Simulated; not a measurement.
## Run report: Ti, single-point calculation

System: Ti (3 atoms in the cell).
Method: DFT PBEsol, scalar-relativistic, plane waves, PAW, PAW set soft_1, no spin polarisation.

The structure derives from a Materials Project entry.

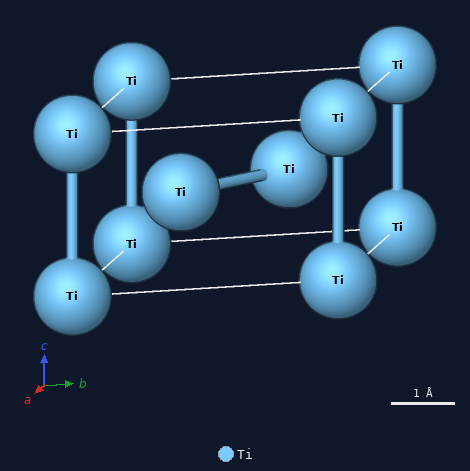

**Figure 1.** The structure (ball-and-stick view of the cell of the calculation, seen slightly off an axis). An atom can appear more than once, as a periodic image. Near neighbours in the periodic cell (some may lie outside the picture): Ti has 2 Ti at 2.66 Å; Ti has 5 Ti at 2.59 to 2.66 Å.

**Input**
```yaml
crystal:
  lattice:
    - [4.4878, 0.0, 0.0]
    - [-2.2439, 3.8865488071, 0.0]
    - [0.0, 0.0, 2.664]
  atoms:
    - { symbol: Ti, position: [0.0, 0.0, 0.0] }
    - { symbol: Ti, position: [0.3333333333, 0.6666666667, 0.5] }
    - { symbol: Ti, position: [0.6666666667, 0.3333333333, 0.5] }
basis:
  ecutwfc: 520.0
kpoints:
  mp_grid: { grid: [12, 12, 14] }
hamiltonian:
  xc: pbesol
  pseudopotentials: { kind: paw, paw: { folder: soft_1 } }
scf:
  occupations: { method: gaussian, width: 0.15 }
output:
  forces: true
  stress: true
  eigenvalues: true
  write_density: true
  write_potential: true
  elf: true
  volumetric_format: npy
```

Command:
```bash
dft run input.yaml --threads 2 --pin off --max-ram 4096MiB --backend cpu --events-out ev --progress --plain --runs-dir out
```

**The program's output**
```
Warning: [file] the record states the generating functional pbe (its physics header spells it `PBE`), which answers neither for hamiltonian.xc's functional nor for the pbesol family's — results may be inconsistent (PPs are generated against a specific XC)
Engine: dft, x86_64-unknown-linux-gnu
Pseudopotentials: kind: paw
Pseudopotential: Ti, paw, valence charge 12, recommended cutoff 420 eV (normal), [file]
Functional definition: PBEsol
  exchange = pbesol_x
  correlation = pbesol_c
Crystal: 3 atoms, lattice volume = 46.466 Å³
Basis set: ecut = 520 eV, 1263 PW (Γ), exchange–correlation on 72×72×40 points (8 copies of the dense FFT grid, shifted against one another)
Bands: 22, of which v1, the nominal top of the filled ones, is band 18 counted from 1 (17 counted from 0)
Symmetry: 24 space group operations
Space group: P6/mmm (ITA 191), of the structure as read, at distance tolerance 3.6e-5 Å
k-points: 152 of 2016
Non-local potential: Ti, projectors of the file, l = 0: 3, l = 1: 2, l = 2: 3, l = 3: 1
PAW form: soft (Blöchl's): semilocal exchange-correlation on the pseudo side does not see the compensation charge
PAW frozen core: Ti, regenerated for the run's functional, and the local potential with it (the file was generated under x = pbe(κ = 0.804, μ = 0.2195149727645171), c = pbe(β = 0.06672455060314922))
PAW one-centre angular grid: Ti, 590 points (default); XC on 64 Gauss nodes
Initial density: superposition of atomic densities (chi_scale 0.1, normalization cell)
Initial wavefunctions: pseudopotential atomic-orbital guess
Functional: x = pbesol(κ = 0.804, μ = 0.12345679012345678), c = pbesol(β = 0.046)
SCF iter   1: F=—  HF=-7422.348217 eV  |F-HF|=—  |Δ(HF+E_count)|=         —  Δρ=6.61e-2  dr2=2.16e0  ethr=3.10e-3  ⟨swp⟩=3.2  Hψ=11444  notcnv=0
preconditioner: auto → none  [metal: Δε(μ)=0.015 eV  Ē_g=2.929 eV  σ=0.150 eV  W_gap=0.05  n_scr=8 (ndim 8)  ℏωp=18.9 eV  f_vac=0.000  D(μ)=1.66/eV (n_scr^D=8)  sad-step TF]
SCF iter   2: F=—  HF=-7421.820202 eV  |F-HF|=—  |Δ(HF+E_count)|=   5.28e-1  Δρ=3.41e-2  dr2=6.42e-1  ethr=3.10e-3  ⟨swp⟩=2.1  Hψ=6042  notcnv=0
SCF iter   3: F=—  HF=-7421.645269 eV  |F-HF|=—  |Δ(HF+E_count)|=   1.75e-1  Δρ=3.55e-3  dr2=8.15e-3  ethr=1.78e-3  ⟨swp⟩=2.1  Hψ=5037  notcnv=0
SCF iter   4: F=—  HF=-7421.646218 eV  |F-HF|=—  |Δ(HF+E_count)|=   9.49e-4  Δρ=9.07e-4  dr2=4.94e-4  ethr=2.26e-5  ⟨swp⟩=2.0  Hψ=4741  notcnv=0
SCF iter   5: F=—  HF=-7421.646261 eV  |F-HF|=—  |Δ(HF+E_count)|=   4.30e-5  Δρ=3.23e-4  dr2=7.51e-5  ethr=1.37e-6  ⟨swp⟩=2.0  Hψ=4369  notcnv=0
SCF iter   6: F=—  HF=-7421.646220 eV  |F-HF|=—  |Δ(HF+E_count)|=   4.07e-5  Δρ=7.83e-5  dr2=4.70e-6  ethr=2.09e-7  ⟨swp⟩=2.0  Hψ=4291  notcnv=0
SCF iter   7: F=-7421.646220 eV  HF=-7421.646220 eV  |F-HF|=3.86e-8  |Δ(HF+E_count)|=   6.95e-8  Δρ=1.25e-5  dr2=8.26e-8  ethr=2.78e-10  ⟨swp⟩=5.9  Hψ=18761  notcnv=0
the search or the solves at the SCF's close seem to have found levels that the self-consistency loop had missed (the run counts 2). By its estimate they hold under 1e-12 electrons; where the run keeps them, the occupations were computed again with them
SCF 1 converged in 7 iterations: F = -7421.646220 eV  dr2 = 8.26e-8
  greatest PAW one-centre occupation: 0.999 electrons in one spin orbital (limit 2), on the Ti atom at site 0 (counted from 0), in its partial waves of l = 0
```

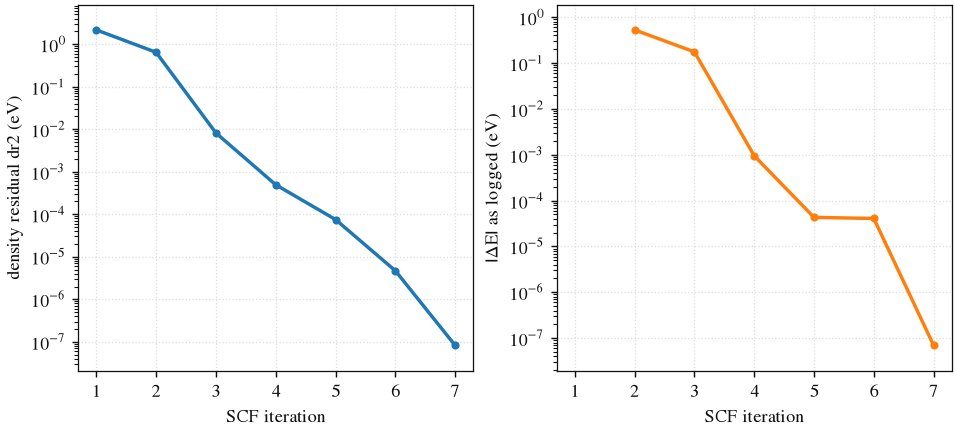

**Figure 2.** Convergence of the self-consistent field: density residual dr2 and size of the energy change against the SCF iteration. The residual falls at every step.

```
SCF converged after 7 iterations
Free energy (F): -7421.646220 eV
Harris-Foulkes:  -7421.646220 eV  (|F-HF|=3.86e-8)
Internal energy: -7421.614758 eV  (E = F + TS)
E sigma→0 (E₀):  -7421.630489 eV
Entropy (-TS):   -0.031462 eV (-10.487 meV/atom)
Fermi energy:    14.843311 eV
--- Per-component energies (eV) ---
  E_band       = -406.660333
  E_kinetic    = 851.891339
  E_local      = -2438.424758  (includes V_loc(G=0)·N_el)
  E_nonlocal   = 187.496386
  E_hartree    = 977.529728
  E_xc         = -348.356095
  E_vxc        = -438.451243  (∫ρ·V_xc dr)
  E_paw        = -3053.754193  (= ΣΔE_a)
  E_vpaw       = -524.222480  (= ΣTr[D̂ρ^β])
  E_aug_tail   = -0.000085  (compensation charges beyond the density's cutoff)
  E_ewald      = -3598.415233
  E_core_change = 0.418154  (= ΣΔE_core)
  E_smearing   = -0.031462  (= −TS)
  E_closure    = 0.000000  (closes the sum)
  Σ components = -7421.646220   (vs F -7421.646220, Δ=0.00e0)
--- Forces (eV/Å), atoms counted from 1 ---
  atom   1  Ti    -0.00000000    -0.00000000     0.00000000
  atom   2  Ti     0.00000000     0.00000000     0.00000000
  atom   3  Ti     0.00000000    -0.00000000     0.00000000
  max |Σ_I F_I| component: 1.48e-16 eV/Å
--- Stress (GPa, compression-positive) ---
        5.124357       0.000000       0.000000
        0.000000       5.124357       0.000000
        0.000000       0.000000      15.309766
  P = ⅓ Tr σ = 8.5195 GPa (85.195 kbar)
--- Band table (eV; the first three rows and the last of 152) ---
  k-point 0: bands = ["-41.4818", "-41.2437", "-41.0534", "-17.9535", "-17.9535", "-17.9137", "-17.9137", "-17.3872", "-17.1814", "-17.1602", "-17.1602", "-17.1030", "8.6465", "12.7200", "14.1150", "14.1150", "14.2017", "14.2017", "14.6652", "15.3757", "16.2758", "16.2758"]
  k-point 1: bands = ["-41.4748", "-41.2397", "-41.0481", "-17.9450", "-17.9450", "-17.9081", "-17.9081", "-17.4253", "-17.2254", "-17.1604", "-17.1604", "-17.1407", "8.7813", "12.8457", "14.0296", "14.0296", "14.1445", "14.1445", "14.8548", "15.5061", "16.2561", "16.2561"]
  k-point 2: bands = ["-41.4550", "-41.2284", "-41.0333", "-17.9207", "-17.9207", "-17.8923", "-17.8923", "-17.5310", "-17.3478", "-17.2457", "-17.1611", "-17.1611", "9.1725", "13.1870", "13.7882", "13.7882", "13.9836", "13.9836", "15.4066", "15.8936", "16.2279", "16.2279"]
  k-point 151: bands = ["-41.3326", "-41.0569", "-41.0569", "-18.2506", "-18.0539", "-18.0539", "-17.7264", "-17.6649", "-17.6649", "-17.4903", "-17.4903", "-17.0831", "11.9050", "13.3358", "13.3358", "13.6697", "13.6697", "14.0635", "15.6803", "15.6803", "15.8581", "15.8581"]
```

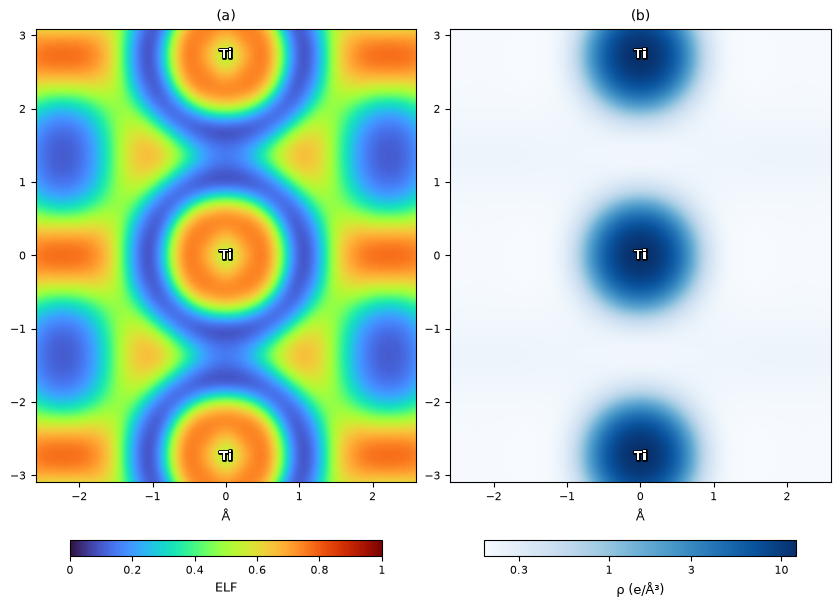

**Figure 3.** (a) ELF; (b) valence charge density (pseudo) on the (010) plane of the conventional cell. Ti–Ti (2.74 Å): the density is about 0.22 e/Å³ at the midpoint; the ELF is about 0.15 at the midpoint (no localised pair between them). Away from the nuclei the density in this plane falls to 0.19 e/Å³ at its lowest.  The strong features right at Ti lie inside the PAW spheres (semicore, d or f shells) and say nothing about bonding. Core electrons are frozen (PAW), so the fields are smoothed inside the atomic spheres.

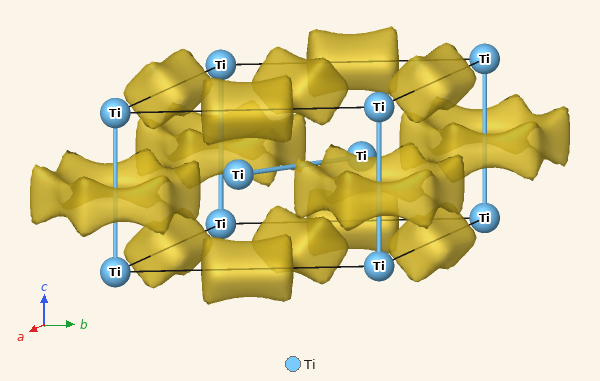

**Figure 4.** Isosurface of the electron localisation function at 0.5 (yellow), seen slightly off an axis. Core shells and regions of very low density are left out. Sticks mark near contacts. The outline is the cell set on symmetry axes. Values along the shortest contacts: Ti–Ti (2.59 Å): the ELF is about 0.10 at the midpoint; no shared electron pair. Ti–Ti (2.74 Å): the ELF is about 0.15 at the midpoint; no localised pair between them.

**Summary**

- outcome: converged
- space group (tolerance 0.01 Å): P6/mmm (191)
- electrons treated: 36
- free energy: −7421.6462 eV
- Fermi energy: 14.843 eV
- gap on the k-point mesh: none (metallic)
- pressure: 8.52 GPa
- largest force (length of the vector): under 0.001 eV/Å
- hardware: 2 threads of Intel Xeon (Granite Rapids), 32 GiB of memory available, shared host
- wall time: 3.4 s (CPU time 6.5 s)
- peak memory: 0.51 GiB

The program warns: the PAW datasets were made with another functional.
